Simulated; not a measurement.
The site moment computed for LaNiO3, space group Pm-3m.

Level of theory: LDA with U = 6 eV on Ni d; plane-wave spin-polarised DFT, collinear, default PAW files, self-consistent single point. Settings: cutoff 420 eV, 6×3×6 k-mesh, Fermi-Dirac occupations, smearing width 0.1 eV, search for lower states off, initial order antiferro q=(0,1/2,1/2) +-, supercell matrix ([1, 0, 0], [0, 2, 0], [0, 1, 1]), start orbitals matrices of the lowest run so far, PAW set soft 2, starting moments 0 0 2 -2 0 0 0 0 0 0 μB. The program's warnings: filled band counts differ across k points. Functional: LDA with U = 6 eV on Ni d. The state is antiferromagnetic and need not be the lowest. The cell is a computed entry of a database, at its computed volume; whether it is the phase that this substance takes at low temperature was not checked, so the results belong to this structure alone. The program's own search for lower states was off in the run that this rests on. This state has no gap, for one spin at least. Whether the real crystal is a metal was not checked: correlation or a distortion that this level or cell lacks can open a gap in such compounds, and a U can create order in a metal.

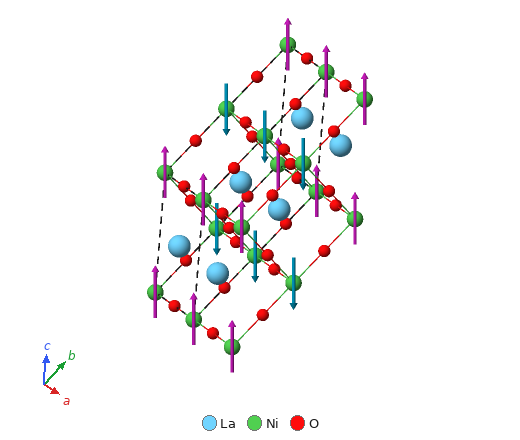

Site moment as arrows, the longest 1.02 μB. Up and down stand for the sign. Arrows give size and sign along the axis of quantisation, drawn up and down the page. The two directions have two colours. 2×1×1 cells are drawn. Some periodic images of atoms are drawn too.

Q: Describe the result.

Opposed moments of equal size cancel, so the cell has no net moment. Symmetry leaves 4 kinds of site among the 10 atoms, and equivalent atoms carry values of equal size. Of the site moment by atom, the largest in size is 1.02 μB, on Ni3.

Site moment by atom:

```csv
atom,site moment (μB)
La1,0.00
La2,0.00
Ni3,1.02
Ni4,-1.02
O5,-0.05
O6,0.05
O7,0.00
O8,0.00
O9,0.00
O10,0.00
```

Cost of the run (SCF, LDA+U, spin-polarised, LaNiO3, 10 atoms, k-mesh 6×3×6, cutoff 420 eV): 1.8 s of wall time on 4 threads of AMD EPYC 9R45 (Zen 5), shared host.

[Logs and program files are shortened in this print: banners, set-up blocks, solver, clock and traceback lines can be left out without a mark of their own.]

[Logs are printed without paths, hosts, clocks, repeated set-up lines and the standing remarks that a program may print on its own settings, such as how far it seeks lower states.]

[Hosts, paths, dates, database ids (printed as entryN), source tags and the programs' standing remarks are cut or masked in the printed files.]

[Where a cell is said to come from a database of computed structures, the database is the Materials Project.]
